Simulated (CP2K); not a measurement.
**NH3 (SMILES N): revPBE-D3(BJ)/TZV2P-MOLOPT-PBE-GTH (core potential)**

Aim: the energy change on altering one bond length of NH3 at revPBE-D3(BJ)/TZV2P-MOLOPT-PBE-GTH (core potential), from 2 runs. 

The calculation is run with CP2K 2026.2.

2 further runs of the same task are left out: 2 set aside as unsound or not needed.

**Experimental background.**

From NIST CCCBDB, for the gas: dipole moment 1.47 D.

How close the calculation comes is told below.

### Step 1. The system as given

NH3 has 4 atoms, charge 0, and is taken as a singlet. SMILES: `N`. The shape is that of a PBE0-D4/def2-TZVP optimisation.

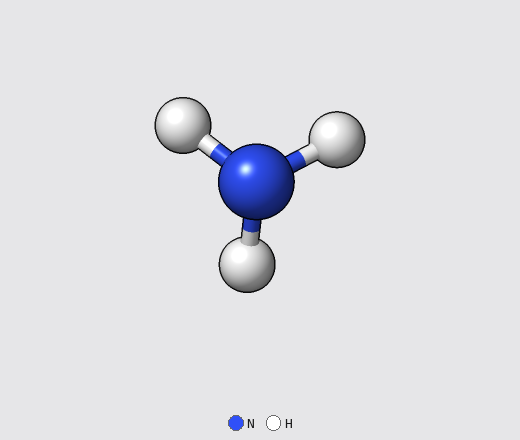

The structure, seen from a chosen angle (nitrogen blue, hydrogen white).

### Step 2. The energy at revPBE-D3(BJ)/TZV2P-MOLOPT-PBE-GTH (core potential)

molecule.xyz reads:

```xyz
4

N     -0.069910     0.249470     0.110930
H      0.490470    -0.301820     0.749180
H     -0.887480    -0.301940    -0.118910
H      0.466920     0.354280    -0.741200
```

job.inp reads:

```
&GLOBAL
  PROJECT job
  RUN_TYPE ENERGY
  PRINT_LEVEL MEDIUM
&END GLOBAL

&FORCE_EVAL
  METHOD QUICKSTEP
  &DFT
    BASIS_SET_FILE_NAME BASIS_MOLOPT_UZH
    POTENTIAL_FILE_NAME POTENTIAL_UZH
    CHARGE 0
    MULTIPLICITY 1
    &QS
      METHOD GPW
      EPS_DEFAULT 1.0E-10
    &END QS
    &MGRID
      CUTOFF 400
      REL_CUTOFF 50
      NGRIDS 4
    &END MGRID
    ! isolated system
    &POISSON
      PERIODIC NONE
      POISSON_SOLVER MULTIPOLE
    &END POISSON
    ! self-consistent field
    &SCF
      SCF_GUESS ATOMIC
      EPS_SCF 1.0E-06
      MAX_SCF 30
      &OT ON
        MINIMIZER DIIS
        PRECONDITIONER FULL_SINGLE_INVERSE
      &END OT
      &OUTER_SCF
        EPS_SCF 1.0E-06
        MAX_SCF 10
      &END OUTER_SCF
    &END SCF
    ! functional
    &XC
      &XC_FUNCTIONAL
        &PBE
          PARAMETRIZATION REVPBE
        &END PBE
      &END XC_FUNCTIONAL
      &VDW_POTENTIAL
        POTENTIAL_TYPE PAIR_POTENTIAL
        &PAIR_POTENTIAL
          TYPE DFTD3(BJ)
          PARAMETER_FILE_NAME dftd3.dat
          REFERENCE_FUNCTIONAL revPBE
          R_CUTOFF 15
        &END PAIR_POTENTIAL
      &END VDW_POTENTIAL
    &END XC
    &PRINT
      &MOMENTS
        PERIODIC F
        REFERENCE COM
        MAX_MOMENT 1
      &END MOMENTS
      &MO_CUBES
        NLUMO 3
        NHOMO -1
        WRITE_CUBE F
      &END MO_CUBES
      &HIRSHFELD OFF
      &END HIRSHFELD
    &END PRINT
  &END DFT
  &SUBSYS
    &CELL
      ABC [angstrom] 8.4 7.7 8.5
      PERIODIC NONE
    &END CELL
    &TOPOLOGY
      COORD_FILE_NAME molecule.xyz
      COORD_FILE_FORMAT XYZ
      &CENTER_COORDINATES
      &END CENTER_COORDINATES
    &END TOPOLOGY
    &KIND N
      BASIS_SET TZV2P-MOLOPT-PBE-GTH-q5
      POTENTIAL GTH-PBE-q5
    &END KIND
    &KIND H
      BASIS_SET TZV2P-MOLOPT-PBE-GTH-q1
      POTENTIAL GTH-PBE-q1
    &END KIND
  &END SUBSYS
&END FORCE_EVAL
```

The run is started by

```
$ OMP_NUM_THREADS=1 cp2k.psmp -i job.inp > job.out 2>&1
```

Standard output (excerpt; [...] marks lines left out):

```text
CP2K| version string:                                       CP2K version 2026.2
[...]
 GLOBAL| Method name                                                        CP2K
[...]
 GLOBAL| Run type                                                         ENERGY
[...]
 DFT| Spin restricted Kohn-Sham (RKS) calculation                            RKS
 DFT| Multiplicity                                                             1
[...]
 DFT| Charge                                                                   0
[...]
 FUNCTIONAL| PBE:
[...]
 QS| Method:                                                                 GPW
[...]
 QS| Density cutoff [a.u.]:                                                200.0
[...]
 QS| Relative density cutoff [a.u.]:                                        25.0
[...]
                             - Atoms:                                          4
[...]
                             - Spherical basis functions:                     71
[...]
 Number of electrons:                                                          8
[...]
     1 OT DIIS     0.80E-01    0.5     0.14940407       -10.3460144412 -1.03E+01
[...]
     3 OT DIIS     0.80E-01    0.5     0.00000088       -11.7639887099 -1.02E-09
  *** SCF run converged in     3 steps ***
[...]
  Overlap energy of the core charge distribution:               0.00000028849367
  Self energy of the core charge distribution:                -29.06642059771573
  Core Hamiltonian energy:                                      8.90025894142236
  Hartree energy:                                              12.05829728671515
  Exchange-correlation energy:                                 -3.65387526526753
  Dispersion energy:                                           -0.00224936359513
  Total energy:                                               -11.76398870994720
[...]
                     Mulliken Population Analysis
 #  Atom  Element  Kind  Atomic population                           Net charge
       1     N        1          5.024798                             -0.024798
       2     H        2          0.991642                              0.008358
       3     H        2          0.991712                              0.008288
       4     H        2          0.991847                              0.008153
 # Total charge                              8.000000                  0.000000
[...]
  Dipole moment [Debye]
    X=  0.3667789E+00 Y= -0.1312467E+01 Z= -0.5824785E+00  Total=      1.4820184
[...]
 HOMO - LUMO gap [eV] :    6.935167
 ENERGY| Total FORCE_EVAL ( QS ) energy [hartree]            -11.763988709947204
[...]
```

Run time: 19 s. Hardware: 1 thread of Arm Neoverse V2, shared host; peak memory 0.53 GiB.

### Step 3. The distorted shape at the same level

mol.inp reads:

```
&FORCE_EVAL
  METHOD QS
  &DFT
    BASIS_SET_FILE_NAME BASIS_MOLOPT_UZH
    POTENTIAL_FILE_NAME POTENTIAL_UZH
    CHARGE 0
    MULTIPLICITY 1
    ! Quickstep
    &QS
      METHOD GPW
      EPS_DEFAULT 1.0E-10
    &END
    &MGRID
      CUTOFF 400
      REL_CUTOFF 50
      NGRIDS 4
    &END
    &POISSON
      PERIODIC NONE
      POISSON_SOLVER MULTIPOLE
    &END
    ! SCF settings
    &SCF
      SCF_GUESS ATOMIC
      EPS_SCF 1.0E-06
      MAX_SCF 30
      &OT ON
        MINIMIZER DIIS
        PRECONDITIONER FULL_SINGLE_INVERSE
      &END
      &OUTER_SCF
        EPS_SCF 1.0E-06
        MAX_SCF 10
      &END
    &END
    &XC
      &XC_FUNCTIONAL
        &PBE
          PARAMETRIZATION REVPBE
        &END
      &END
      &VDW_POTENTIAL
        POTENTIAL_TYPE PAIR_POTENTIAL
        &PAIR_POTENTIAL
          TYPE DFTD3(BJ)
          PARAMETER_FILE_NAME dftd3.dat
          REFERENCE_FUNCTIONAL revPBE
          R_CUTOFF 15
        &END
      &END
    &END
    ! extra output
    &PRINT
      &MOMENTS
        PERIODIC F
        REFERENCE COM
        MAX_MOMENT 1
      &END
      &MO_CUBES
        NLUMO 5
        NHOMO -1
        WRITE_CUBE F
      &END
      &HIRSHFELD OFF
      &END
    &END
  &END
  &SUBSYS
    &CELL
      ABC [angstrom] 8.6 7.7 8.9
      PERIODIC NONE
    &END
    &COORD
      UNIT bohr
      N     -0.6393869     0.3723894     1.0148453
      H      0.4195778    -0.6693977     2.2209630
      H     -2.1843703    -0.6696245     0.5805106
      H      0.8823509     0.6694922    -1.4006650
    &END
    &TOPOLOGY
      &CENTER_COORDINATES
      &END
    &END
    &KIND N
      BASIS_SET TZV2P-MOLOPT-PBE-GTH-q5
      POTENTIAL GTH-PBE-q5
    &END
    &KIND H
      BASIS_SET TZV2P-MOLOPT-PBE-GTH-q1
      POTENTIAL GTH-PBE-q1
    &END
  &END
&END

&GLOBAL
  PROJECT_NAME mol
  RUN_TYPE ENERGY
  PRINT_LEVEL MEDIUM
&END
```

The run is started by

```
$ OMP_NUM_THREADS=1 cp2k.psmp mol.inp > mol.out
```

Standard output (excerpt; [...] marks lines left out):

```text
CP2K| version string:                                       CP2K version 2026.2
[...]
 GLOBAL| Method name                                                        CP2K
[...]
 GLOBAL| Run type                                                         ENERGY
[...]
 DFT| Spin restricted Kohn-Sham (RKS) calculation                            RKS
 DFT| Multiplicity                                                             1
[...]
 DFT| Charge                                                                   0
[...]
 FUNCTIONAL| PBE:
[...]
 QS| Method:                                                                 GPW
[...]
 QS| Density cutoff [a.u.]:                                                200.0
[...]
 QS| Relative density cutoff [a.u.]:                                        25.0
[...]
                             - Atoms:                                          4
[...]
                             - Spherical basis functions:                     71
[...]
 Number of electrons:                                                          8
[...]
     1 OT DIIS     0.80E-01    0.5     0.15408107       -10.7965640500 -1.08E+01
[...]
    30 OT DIIS     0.80E-01    0.5     0.00000087       -11.6864751497 -3.72E-11
  *** SCF run converged in    30 steps ***
[...]
  Overlap energy of the core charge distribution:               0.00000019232139
  Self energy of the core charge distribution:                -29.06642059771573
  Core Hamiltonian energy:                                      8.53710040674854
  Hartree energy:                                              12.35898661816630
  Exchange-correlation energy:                                 -3.51328116983520
  Dispersion energy:                                           -0.00286059938420
  Total energy:                                               -11.68647514969889
[...]
  Dipole moment [Debye]
    X=  0.2842987E+00 Y= -0.1281128E+01 Z= -0.4522357E+00  Total=      1.3880313
[...]
 HOMO - LUMO gap [eV] :    4.118337
 ENERGY| Total FORCE_EVAL ( QS ) energy [hartree]            -11.686475149698889
[...]
```

Wall time 18 s (1 thread of Arm Neoverse V2, shared host); peak memory 0.53 GiB.

### Step 4. Results

At revPBE-D3(BJ)/TZV2P-MOLOPT-PBE-GTH (core potential):

| quantity | value |
| --- | --- |
| first shape: total energy | -11.76399 Eh |
| first shape: dipole moment | 1.48 D |
| first shape: HOMO energy | -5.98 eV |
| first shape: LUMO energy | 0.95 eV |
| first shape: HOMO–LUMO gap | 6.94 eV |
| first shape: dispersion energy | -5.91 kJ/mol |
| distorted shape: total energy | -11.68648 Eh |
| distorted shape: dipole moment | 1.39 D |
| distorted shape: HOMO energy | -6.04 eV |
| distorted shape: LUMO energy | -1.92 eV |
| distorted shape: HOMO–LUMO gap | 4.12 eV |
| distorted shape: dispersion energy | -7.51 kJ/mol |
| energy change with the N1–H4 bond stretched from 1.013 to 1.519 Å | 2.109 eV |

**Reading.** With the N1–H4 bond stretched from 1.013 to 1.519 Å the energy rises by 2.11 eV (49 kcal/mol). The first shape isn't relaxed at this level, so the change isn't measured from a minimum. The measured dipole moment is 1.47 D (NIST CCCBDB); the computed value is 0.01 D (0.8 %) too high.
